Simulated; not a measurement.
The site moment computed for EuClF, space group P4/nmm.

Method: LDA with U = 7.8 eV on Eu f; plane-wave spin-polarised DFT, collinear, default PAW files, self-consistent single point. Run with cutoff 420 eV, 3×6×4 k-mesh, Fermi-Dirac occupations, smearing width 0.05 eV, search for lower states off, initial order antiferro q=(1/2,1/2,0) +-+-, supercell matrix ([2, 0, 0], [1, 1, 0], [0, 0, 1]), start orbitals atoms, PAW set soft 2, starting moments 7 -7 7 -7 0 0 0 0 0 0 0 0 μB. Functional: LDA with U = 7.8 eV on Eu f. The state is antiferromagnetic and need not be the lowest. The cell is a computed entry of a database, at its computed volume; whether it is the phase that this substance takes at low temperature was not checked, so the results belong to this structure alone. The program's own search for lower states was off in the run that this rests on. The 4f shell is half filled, so it carries no orbital moment to first order.

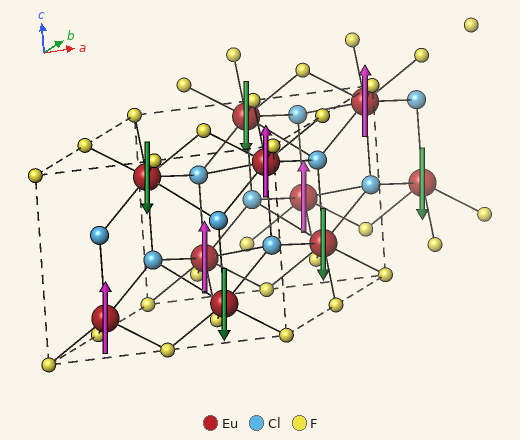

Site moment as arrows, the longest 6.76 μB. Up and down stand for the sign. Arrows give size and sign along the axis of quantisation, drawn up and down the page. The two directions have two colours. Bonds to atoms that aren't drawn are left out. 1×2×1 cells are drawn. Some periodic images of atoms are drawn too.

Q: Read off the main features.

Of the site moment by atom, the largest in size is 6.76 μB, on Eu1. By Hund's rule a half-filled 4f shell holds seven parallel spins, so Eu carries about 7 μB. Opposed moments of equal size cancel, so the cell has no net moment. Symmetry leaves 3 kinds of site among the 12 atoms, and equivalent atoms carry values of equal size.

Cost of the run (SCF, LDA+U, spin-polarised, EuClF, 12 atoms, k-mesh 3×6×4, cutoff 420 eV): 20 s of wall time on 4 threads of Arm Neoverse V1, shared host.

[Hosts, paths, dates, database ids (printed as entryN), source tags and the programs' standing remarks are cut or masked in the printed files.]

[Where a cell is said to come from a database of computed structures, the database is the Materials Project.]
